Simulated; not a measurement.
System: Pb.

Input

```
crystal:
  lattice:
    - [3.49854933888, 0.0, 0.0]
    - [-1.74927466944, 3.02983260386, 0.0]
    - [0.0, 0.0, 5.84851692546]
  atoms:
    - { symbol: Pb, position: [0.333333333333, 0.666666666667, 0.25] }
    - { symbol: Pb, position: [0.666666666667, 0.333333333333, 0.75] }
kpoints:
  mp_grid: { grid: [16, 16, 10] }
scf:
  occupations: { method: fermi_dirac, width: 0.1 }
hamiltonian:
  xc: r2scan
  pseudopotentials: { kind: paw }
relax:
  f_tol: 0.002
  max_steps: 80
  cell: { p_target: 7 }
output:
  forces: true
  stress: true
  write_density: true
  write_potential: true
  elf: true
  volumetric_format: npy
```

Launched as:

```sh
dft run input.yaml --threads 1 --pin off --max-ram 3072MiB --backend cpu --events-out ev --progress --plain --runs-dir out
```

Below, planes, directions and counts refer to the conventional cell (a = 3.36 Å, b = 3.36 Å, c = 5.62 Å, α = 90.00°, β = 90.00°, γ = 120.00°).

The fields are those of the run's last geometry, not of the input's.

Space group P6₃/mmc; computed pressure about 7 GPa in this cell.

Computed with DFT, r2SCAN, PAW with the program's default frozen-core files, scalar-relativistic; relaxation of cell and atoms.

What can the converged valence pseudo-density and electron localisation function tell about the bonding?

Pb–Pb (3.36 Å): the density is about 0.15 e/Å³ at the midpoint; the ELF is about 0.25 at the midpoint: no localised pair shows between them.

Does the calculation make it a metal, or give it a gap?

It is metallic or semimetallic at this level of theory: no gap opens.

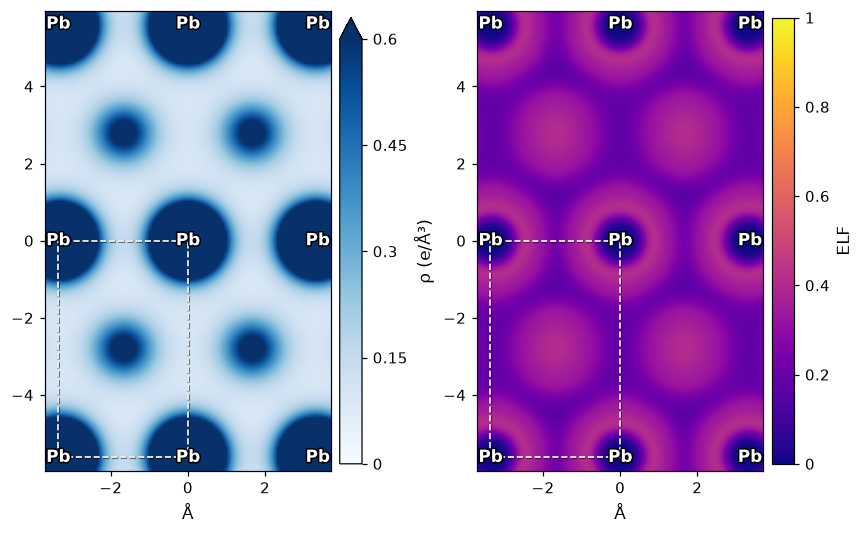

Computed valence pseudo-density and electron localisation function on the (010) plane of the conventional cell, in this order. 

The density is the valence pseudo-density of a PAW calculation; it isn't the true density close to the nuclei.

Time and hardware: the r2SCAN relaxation behind this (2 atoms in its input) needed 1.8 min of wall time on one thread of Arm Neoverse V2, with a peak memory of 0.63 GiB. The host was shared, so the time is rough. The program was a development build.
